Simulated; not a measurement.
**Single-point calculation of BNH₆**

- system: BNH₆ (B(NH3)H3)
- method: RKS r2SCAN-d3bj/cc-pVTZ-rifit

Some settings of this run were made unusual or wrong on purpose. The geometry comes from this level: r2SCAN-D4/def2-TZVP. Figures and captions count atoms from 1; the log counts them from 0 in places.

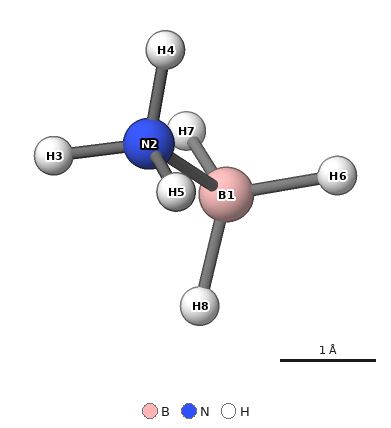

*The input geometry (ball-and-stick view, seen at a tilt; atoms are numbered from 1 in the order of the input).*

Bond lengths as drawn: B–H 1.21 Å, B–N 1.65 Å and H–N 1.02 Å.

## Input
```yaml
crystal:
  periodic: [false, false, false]
  atoms:
    - {symbol: B, position_ang: [-0.002239, 0.003112, -0.844280]}
    - {symbol: N, position_ang: [0.002135, -0.002967, 0.805933]}
    - {symbol: H, position_ang: [-0.944591, 0.029273, 1.173548]}
    - {symbol: H, position_ang: [0.506051, 0.799616, 1.172540]}
    - {symbol: H, position_ang: [0.447855, -0.841838, 1.166626]}
    - {symbol: H, position_ang: [1.165626, -0.036226, -1.161367]}
    - {symbol: H, position_ang: [-0.552336, 1.036633, -1.152855]}
    - {symbol: H, position_ang: [-0.622492, -0.987604, -1.160134]}
basis:
  gaussian: {orbitals: cc-pVTZ-rifit}
hamiltonian: {xc: {name: r2SCAN}, dispersion: d3bj}
scf: {omitted_lower_state_checks: [starts]}
output: {forces: true}
```

Hardware: 4 threads of Arm Neoverse V2, 23 GiB of memory available, shared host.

Launched with:
```bash
dft run in.yaml --threads 4 --pin off --events-out ev --progress --plain --max-ram 3916MiB
```

## Output
```
Warning: the engine holds no damping parameters fitted to this dispersion correction and functional, so the run takes those fitted to r2scan beside the three-body term, which d3bj leaves out (hamiltonian.dispersion, under Limitations)
Functional definition: r2SCAN
  name "r2SCAN"
  cite "Furness, Kaplan, Ning, Perdew & Sun, J. Phys. Chem. Lett. 11, 8208 (2020) doi:10.1021/acs.jpclett.0c02405"
  cite "Furness, Kaplan, Ning, Perdew & Sun, J. Phys. Chem. Lett. 11, 9248 (2020) doi:10.1021/acs.jpclett.0c03077"
  parent r2scan
  parameter k0 = 0.174
  parameter k1 = 0.065
  parameter a1 = 4.9479
  exchange = r2scan_x(k0 = k0, k1 = k1, a1 = a1)
  correlation = r2scan_c
these checks for a lower state are left out or cut short: starts
783 factors; their error is unknown
mean field evaluation 1: about -2255.6175 eV, gradient 3.1e1 eV
mean field evaluation 2: about -2255.7334 eV, gradient 3.2e1 eV
mean field evaluation 4: about -2258.0457 eV, gradient 1.4e0 eV
mean field evaluation 8: about -2258.0462 eV, gradient 3.4e-1 eV
mean field evaluation 16: about -2258.0463 eV, gradient 2.1e-5 eV
mean field -2258.04629166 eV, -82.9816706597 hartree, gradient 2.1e-5 eV, S^2 0.000000; 0 other end points of the search recorded, 0 dependent functions left out
the calculation of the forces begins
reference -2258.04629476 eV, -82.9816707735 hartree; 9, 9 occupied and 333, 333 virtual orbitals, 783 factors
Total energy: -2258.06986333 eV, -82.9825369026 hartree
Atom 0 at    -0.002239     0.003112    -0.844280 Å, force    -0.000661     0.000939    -0.248386 eV/Å
Atom 1 at     0.002135    -0.002967     0.805933 Å, force    -0.000579     0.000695    -0.204967 eV/Å
Atom 2 at    -0.944591     0.029273     1.173548 Å, force     0.358253    -0.012742    -0.023790 eV/Å
Atom 3 at     0.506051     0.799616     1.172540 Å, force    -0.190309    -0.303800    -0.023434 eV/Å
Atom 4 at     0.447855    -0.841838     1.166626 Å, force    -0.168070     0.316793    -0.021134 eV/Å
Atom 5 at     1.165626    -0.036226    -1.161367 Å, force    -0.469167     0.015531     0.175237 eV/Å
Atom 6 at    -0.552336     1.036633    -1.152855 Å, force     0.221259    -0.415406     0.171746 eV/Å
Atom 7 at    -0.622492    -0.987604    -1.160134 Å, force     0.249275     0.397990     0.174727 eV/Å
Dipole moment:     0.002957    -0.004113     1.115608 e Å
Checks for a lower state left out: starts
```

## What the run reported

```csv
quantity,value
outcome,converged
total energy,−2258.0699 eV
mean-field energy,−2258.0463 eV
dispersion energy,−0.0236 eV
SCF solution under orbital rotations,stable
largest force (length of the vector),0.501 eV/Å
dipole moment,5.36 D
wall time,2.2 s (CPU time 7.3 s)
peak memory,0.4 GiB
```

## Diagnosis

The input was spoiled on purpose: basis. The program still converged, but the numbers can't be taken as results for the intended system. Warnings of the run: the dispersion correction has no parameters fitted for this combination and takes those fitted for r2SCAN with other terms.
